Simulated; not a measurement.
# CaO (Fm-3m): Cu_i (void), q = 0, part 2 of 2

One charge state (0) of a interstitial in CaO (Fm-3m), run in a cell of 54 host atoms with 1 Cu put in.

Plane-wave PAW DFT, r2SCAN; relaxation and single points of a defect supercell.

So far: The structure; Geometry, r2SCAN.

### 2. Geometry, r2SCAN (continued)

Level of this step: plane-wave PAW DFT, r2SCAN; relaxation of all atoms of a defect supercell; PAW set soft_1.

The steps of the relaxation:

```
step  energy less that of the first step (eV)  largest force component (eV/Å)
   1                                   0.0000                          3.8708
   2                                  -2.9466                          1.0906
   3                                  -3.2647                          0.6100
   4                                  -3.4313                          0.0706
   5                                  -3.4296                          0.0874
   6                                  -3.4342                          0.0188
```

Relaxation step 5 was tried and not accepted.

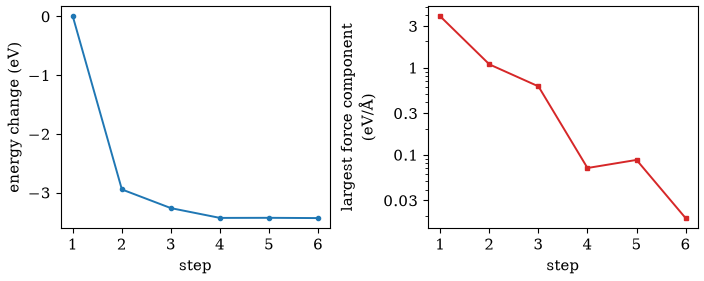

Energy and largest force along the relaxation.

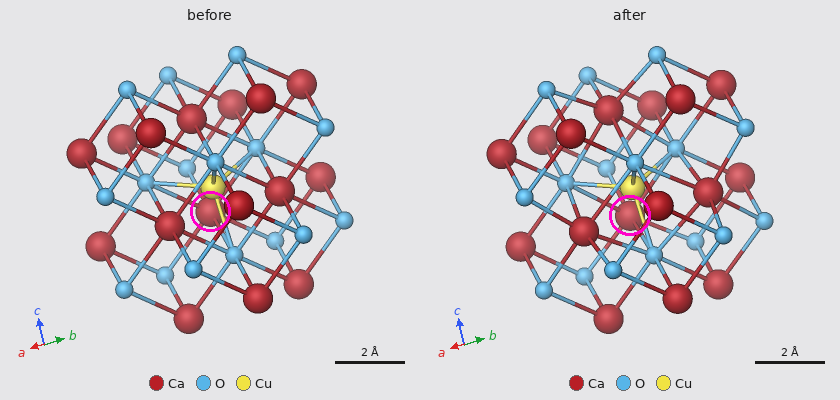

Before and after: the atoms that start within 5 Å of the centre. Ca17, which moves most, is ringed if it is among them.

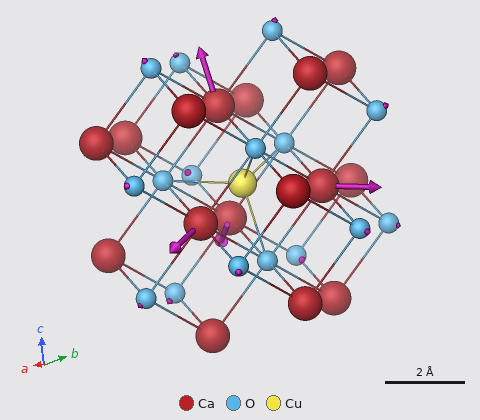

Displacements in the relaxation from the typed sites near the centre, exaggerated, the mean shift taken out; the longest in the cell stands for 0.30 Å.

The atoms that moved most (Å, from the sites as typed, ahead of the random displacement, the mean shift of all atoms taken out):

```
atom      dx      dy      dz  length
Ca17  -0.175  -0.175  -0.173   0.302
Ca13   0.167   0.168  -0.160   0.286
Ca35  -0.159   0.166   0.166   0.283
 Ca5   0.163  -0.158   0.164   0.280
 O52  -0.005  -0.035  -0.005   0.036
 O10  -0.034  -0.005  -0.005   0.035
 O48  -0.005  -0.005  -0.034   0.034
  O8   0.009   0.031  -0.010   0.034
```

The largest force component ends at 0.0188 eV/Å, within the tolerance of 0.02 eV/Å. The energy fell by 3.43 eV, counted from the randomly displaced start.

Neighbours of Cu55 at the end:

```
atom  distance (Å)
 O12         2.070
 O54         2.073
 O16         2.076
 O18         2.084
Ca17         2.363
Ca13         2.364
Ca35         2.365
 Ca5         2.366
```

### 3. Levels and charges at this geometry

The relaxed structure is kept and the sampling changed to a 2×2×2 shifted mesh. This run also reports how far each state near the gap is spread, and the spin density at the nuclei.

The sampling is now a 2×2×2 shifted mesh.

Contents of q0_M1.point/input.yaml:

```yaml
crystal:
  checkpoint: "../q0_M1.relax.run"
  host: checkpoint
basis:
  ecutwfc: 500
  xc_grid: 2
hamiltonian:
  xc: r2scan
  pseudopotentials: { kind: paw, paw: { folder: soft_1 } }
kpoints:
  mp_grid: { grid: [2, 2, 2], shift: [0.5, 0.5, 0.5] }
magnetization:
  spin_polarized: true
  initial_magnetization: 1
  spin_locking: { lock_magnetization: hard }
scf:
  occupations: { method: fermi_dirac, width: 0.01 }
  max_iter: 80
output:
  forces: true
  eigenvalues: true
  charged_corrections:
    epsilon: 3.85
    static_epsilon: 16.67
    defect_position: [0.083333, 0.75, 0.75]
  eigenstates: { localisation: true }
  populations: true
  efg: {}
  band_densities: [{ bands: [v1, v1] }, { bands: [c1, c1] }]
  write_density: true
  write_potential: true
  volumetric_format: npy
checkpoint:
  read: "../q0_M1.relax.run"
  write: "../q0_M1.point.run"
  compress: false
  write_wavefunctions: false
  write_every: 100000
```

Started as:

```bash
$ dft run input.yaml --threads 4 --pin off --max-ram 15073MiB --backend cpu --events-out ev --progress --plain --runs-dir out
```

Numbers of over 12 decimals in the logs are rounded to 6 here.

Output:

```text
[...]
crystal.checkpoint: the structure is that of <dir>, a `relax` run, at its step 6: its result, under r2scan at a charge of 0 e; 55 atoms read, 0 with a starting moment; crystal.structure_sha256 for this input is
[...]
Crystal: 55 atoms, lattice volume = 744.345 Å³
Basis set: ecut = 500 eV, 18883 PW (Γ), exchange–correlation on 150×150×150 points (8 copies of the dense FFT grid, shifted against one another)
Bands: 281, of which v1, the nominal top of the filled ones, is band 226 counted from 1 (225 counted from 0)
Symmetry: 1 space group operations
[...]
k-points: 4 of 8 (time reversal used)
[...]
Stability of the state it starts from, as read at its close in the collinear treatment: not read, because the mixer in use, unlike msr1, does not test its closes by its own steps (another_mixer); its run was given moments
Starting moments: Σ|m| = 1 μB on 55 of 55 sites; this step starts from the density that it was given
[...]
SCF iter  11: F=-71264.942371 eV  HF=-71264.942371 eV  |F-HF|=4.37e-11  |Δ(HF+E_count)|=   1.04e-8  Δρ=3.96e-7 (↑3.96e-7 ↓3.28e-7)  dr2=1.95e-9  dr2_τ=5.55e-11  dr2_m=3.05e-10  M=1.000 μB ∫|m|=1.106 μB  ethr=8.82e-12  ⟨swp⟩=6.4  Hψ=10193  notcnv=0
SCF 1 converged in 11 iterations: F = -71264.942371 eV  dr2 = 1.95e-9
[...]
this state was not tested for a lower state beside it, because the mixer in use, unlike msr1, does not test its closes by its own steps (another_mixer; see scf.mixing.algorithm and scf.lower_state_search)
SCF converged after 11 iterations
Magnetization: 1.0000 μB (226.0000 up, 225.0000 down)
Absolute magnetization: 1.1125 μB (∫|ρ↑−ρ↓|, with the PAW one-centre terms)
[...]
Per-site moments (μB) at R_I (Å): [(0.013145, 0.986025), (-0.000757064, 0.985682), (0.012462, 0.983279), [... 52 left out ...]
Free energy (F): -71264.942371 eV
[...]
Internal energy: -71264.942283 eV  (E = F + TS)
E sigma→0 (E₀):  -71264.942327 eV
Entropy (-TS):   -0.000088 eV (-0.002 meV/atom)
Fermi energy:    12.201791 (↑ 12.317607, ↓ 10.322597) eV
[...]
--- Forces (eV/Å), atoms counted from 1 ---
  atom   1  Ca     0.07071448    -0.02114321    -0.03256410
  atom   2  O     -0.01359365     0.01343689     0.01752830
  [... 2 atoms left out ...]
  atom   5  Ca     0.04417661    -0.04663696     0.03707372
  [... 6 atoms left out ...]
  atom  12  O      0.07350946    -0.10013366     0.06379958
  atom  13  Ca     0.03581175     0.02750476    -0.03207483
  [... 2 atoms left out ...]
  atom  16  O      0.07328025     0.07110113    -0.10839291
  atom  17  Ca     0.04433851     0.03652284     0.03296737
  atom  18  O     -0.05739036    -0.05877067    -0.05449189
  [... 14 atoms left out ...]
  atom  33  Ca    -0.02013081     0.01038966     0.02065810
  [... 1 atom left out ...]
  atom  35  Ca    -0.04428406     0.03358110     0.03598706
  [... 18 atoms left out ...]
  atom  54  O     -0.10552792     0.07577772     0.07112667
  atom  55  Cu    -0.02517196    -0.03631522    -0.02508437
  max |Σ_I F_I| component: 5.90e-2 eV/Å
--- PAW observables at the nuclei: V_zz in 10²¹ V/m², potentials from the cell's mean, atoms counted from 1 ---
  [... 8 lines on atoms farther from the defect left out ...]
  atom   5  Ca V_zz =    +1.398678   η = 0.0163   by run symmetry: allowed
            electrostatic potential = -2217.088441 V   contact ρ = 41614.564476 e/Å³   contact ρ_s (e/Å³): all electrons +0.015289, valence +0.042092
  [... 12 lines on atoms farther from the defect left out ...]
  atom  12  O  V_zz =    +3.929700   η = 0.0191   by run symmetry: allowed
[...]
atom  13  Ca V_zz =    +1.449014   η = 0.0073   by run symmetry: allowed
[...]
atom  16  O  V_zz =    +3.899917   η = 0.0199   by run symmetry: allowed
[...]
atom  17  Ca V_zz =    +1.600482   η = 0.0091   by run symmetry: allowed
[...]
atom  18  O  V_zz =    +3.784445   η = 0.0032   by run symmetry: allowed
[...]
atom  33  Ca V_zz =    +0.071557   η = 0.8967   by run symmetry: allowed
[...]
atom  35  Ca V_zz =    +1.428888   η = 0.0175   by run symmetry: allowed
[...]
atom  54  O  V_zz =    +3.916917   η = 0.0183   by run symmetry: allowed
[...]
atom  55  Cu V_zz =    +0.501907   η = 0.4819   by run symmetry: allowed
[...]
--- Band table (eV; the first three rows and the last of 8) ---
[...]
[... further k-points left out ...]
--- Löwdin populations: 55 sites ---
  site symbol       q [e]    m [muB]
     0     Ca      8.3334     0.0011
     1      O      7.3645    -0.0017
  [... 2 atoms left out ...]
     4     Ca      8.3266     0.0012
  [... 6 atoms left out ...]
    11      O      7.3136     0.0025
    12     Ca      8.3263     0.0012
  [... 2 atoms left out ...]
    15      O      7.3141     0.0025
    16     Ca      8.3263     0.0015
    17      O      7.3168     0.0021
  [... 14 atoms left out ...]
    32     Ca      8.3327     0.0011
  [... 1 atom left out ...]
    34     Ca      8.3264     0.0012
  [... 18 atoms left out ...]
    53      O      7.3138     0.0025
    54     Cu     18.3530     0.0411
  spilling = 0.019951 (of n_electrons = 451.000000)
--- Band densities, each state counted as filled ---
  window                                       electrons  max residual (eV)  cut levels
  bands: [v1, v1]                    1.000000 + 1.000000             1.4e-4           0
  bands: [c1, c1]                    1.000000 + 1.000000             1.8e-4           2
```

The job ended after 3.6 min (4 threads of Intel Xeon Platinum 8259CL at 2.50GHz (Skylake/Cascade Lake), shared host; peak memory 5.7 GiB).

In the SCF lines HF is the Harris–Foulkes energy and dr2 the Hartree energy of the density residual, in eV; the loop may stop once dr2 is under the threshold and the program's other checks hold. Hψ counts applications of the Hamiltonian.

Under r2SCAN at a 2×2×2 shifted mesh the largest force component on this structure is 0.11 eV/Å, so it isn't at rest in these settings.

From eigenstates.tsv, first k-point; energies on the run's zero. The participation number counts the atoms that a state is spread over, of 55; bands count from 0.

```
spin  band  energy (eV)  occupation  participation  largest share on  share
down   219        7.492        1.00           21.0               O46   0.09
down   220        8.071        1.00            2.2              Cu55   0.66
down   221        8.072        1.00            2.2              Cu55   0.66
down   222        8.464        1.00            2.5              Cu55   0.61
down   223        8.500        1.00            2.6              Cu55   0.60
down   224        8.501        1.00            2.6              Cu55   0.60
down   225       12.325        0.00           44.6              Cu55   0.05
down   226       12.426        0.00           45.4              Ca51   0.04
down   227       12.427        0.00           45.5              Ca47   0.04
down   228       12.818        0.00           43.8              Cu55   0.05
down   229       12.883        0.00           44.8              Ca13   0.03
  up   220        8.059        1.00            2.2              Cu55   0.66
  up   221        8.060        1.00            2.2              Cu55   0.66
  up   222        8.447        1.00            2.5              Cu55   0.61
  up   223        8.486        1.00            2.6              Cu55   0.59
  up   224        8.487        1.00            2.6              Cu55   0.59
  up   225       12.257        1.00           43.9              Cu55   0.05
  up   226       12.384        0.00           45.3              Ca51   0.04
  up   227       12.385        0.00           45.3              Ca47   0.04
  up   228       12.752        0.00           43.5              Cu55   0.05
  up   229       12.844        0.00           44.7              Ca13   0.03
  up   230       12.844        0.00           44.7               Ca5   0.03
```

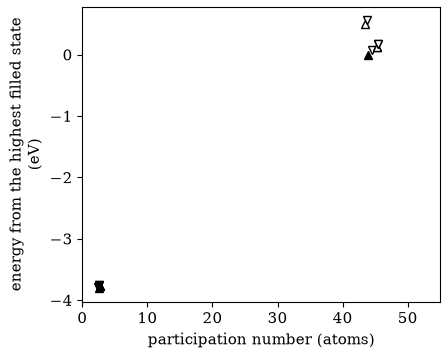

States next to the filling edge at the first k-point: energy against spread. Filled marks are occupied, open marks empty; triangles up and down are the spins.

Valence electrons by atom (Löwdin), nearest atoms first, with the excess over far atoms of the same element, which can also hold differences between inequivalent host sites (the log counts sites from 0):

```
atom  distance from the centre (Å)  electrons  excess
Cu55                          0.02     18.353       -
 O18                          2.07      7.317  -0.049
 O16                          2.07      7.314  -0.052
 O12                          2.08      7.314  -0.052
 O54                          2.08      7.314  -0.052
Ca35                          2.35      8.326  -0.007
 Ca5                          2.36      8.327  -0.007
Ca13                          2.37      8.326  -0.007
```

The atoms' spheres hold 0.36 of the 1 μB, none over 0.02 μB.

Isotropic hyperfine couplings from the contact spin densities (Fermi contact term with core polarisation, no dipolar part), the largest:

```
atom  isotope  distance from the centre (Å)  contact spin density (e/Å³)  A (MHz)
Cu55     63Cu                          0.02                         3.13    550.9
 O12      17O                          2.08                       0.0673     -6.0
 O54      17O                          2.08                       0.0670     -6.0
 O16      17O                          2.07                       0.0665     -6.0
 O18      17O                          2.07                       0.0502     -4.5
Ca15     43Ca                          5.22                      -0.0312      1.4
Ca11     43Ca                          5.22                      -0.0312      1.4
Ca53     43Ca                          5.22                      -0.0312      1.4
Ca19     43Ca                          6.22                      -0.0310      1.4
 Ca9     43Ca                          5.22                      -0.0292      1.3
```

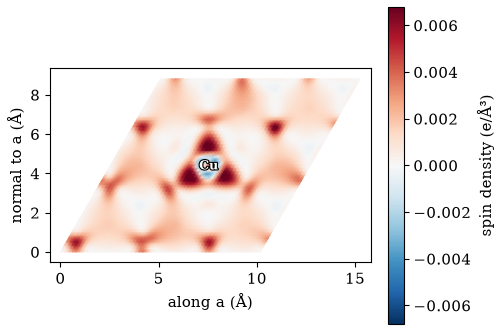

Spin density in the ac plane at fractional y = 0.750, through the centre, with atoms of Cu within 0.45 Å of it.

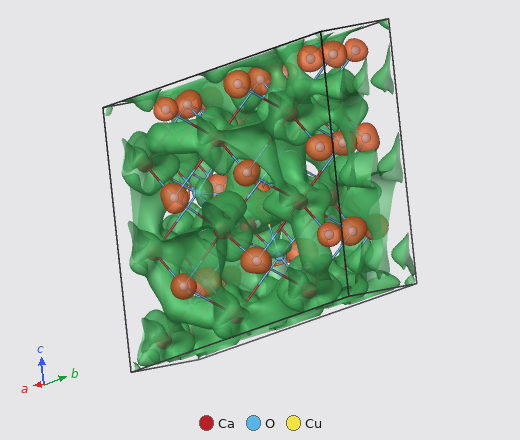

Surfaces of spin density = ±0.002 e/Å³, which hold about 50 % of the integral of its size. The two colours are the two signs. Bonds to atoms that aren't drawn are left out.

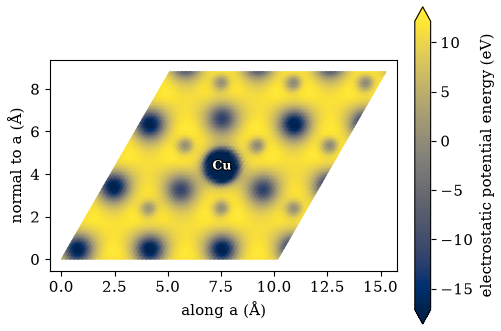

Electrostatic potential energy in the ac plane at fractional y = 0.750, through the centre, with atoms of Cu within 0.45 Å of it. With pseudopotentials it is smooth inside the atoms' cores, unlike the true potential.

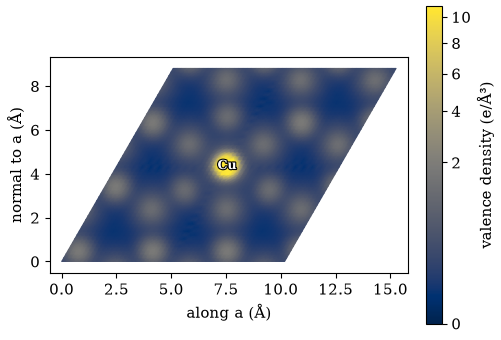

Valence density in the ac plane at fractional y = 0.750, through the centre, with atoms of Cu within 0.45 Å of it. It is the smooth field of the valence electrons, not physical close to the nuclei. The colour scale is stretched toward low values.

From the caveats of place-levels on the r2SCAN run of this state at a 2×2×2 shifted mesh, each cut to its opening words:

- charge 0 (1 μB): a band-filling correction moves a carrier to the host's band edge, which changes its energy by -0.033 eV
- charge 0 (1 μB): its alignment with the host at atomic sites is doubtful: the mean over the far sites moves by -0.0770 eV from their farther parts to their nearer, more than [...]
- charge 0 (1 μB): its displacements don't fall off away from the defect: farther atoms stand 0.012 Å off the host's places
- charge 0 (1 μB): its moments are held at its close (magnetization.spin_locking), by a field of 0.055 eV a Bohr magneton, and its energy and levels are of the state that this [...]
- charge 0 (1 μB): flagged: stability check not made

### 4. What came out

| Property | Result |
| --- | --- |
| charge | 0 |
| total moment | 1.00 μB, locked in the input |
| energy gained in the first finished relaxation of this state as set up | 3.43 eV, from the start as set up |
| largest displacement from the places given at the start | 0.30 Å |
| neighbours of Cu55 | O 2.07, O 2.07, O 2.08, O 2.08, Ca 2.36, Ca 2.36, Ca 2.36, Ca 2.37 Å |
| states at the filling edge | highest filled above lowest empty |

**Reading.** At charge 0 the cell relaxes by 3.43 eV from its start (a figure that depends in part on that start) in its first finished relaxation; after the last one (r2SCAN) atoms stand up to 0.30 Å from the places given at the start. place-levels (r2SCAN) holds charge 0 at 1 μB, and puts (+1/0) at 4.25 eV (with band filling) above the valence top, with a gap of 4.20 eV. The energy fell by 3.434 eV from the randomly displaced start; against the sites as typed, Ca17 ends farthest off, by 0.30 Å, once the mean shift is taken out. Under r2SCAN at a 2×2×2 shifted mesh, the highest filled level lies above the lowest empty one, over k-points or spin channels, under a smearing of 0.01 eV. Under r2SCAN at a 2×2×2 shifted mesh, the place-levels run that reads this state adds a band-filling term of -0.03 eV, which it does where it finds carriers beyond a band edge of the host. Under r2SCAN the spin or a carrier reads as spread out; as far as it is, those hyperfine couplings shrink as the cell grows and aren't those of a centre alone. What this leaves open: r2SCAN makes the gap too small and tends to spread out bound carriers; force components of up to 0.11 eV/Å remain in a run at the final settings.

[Logs are printed without paths, hosts, clocks, repeated set-up lines and the standing remarks that a program may print on its own settings, such as how far it seeks lower states.]

[Hosts, paths, dates, database ids (printed as entryN), source tags and the programs' standing remarks are cut or masked in the printed files.]

[A defect's name tells the site on which it was built; relaxed atoms can leave that site.]

[For some hosts the program warned that the k-mesh of the response run may be too coarse for force constants and the static dielectric constant; such warnings are not shown here.]
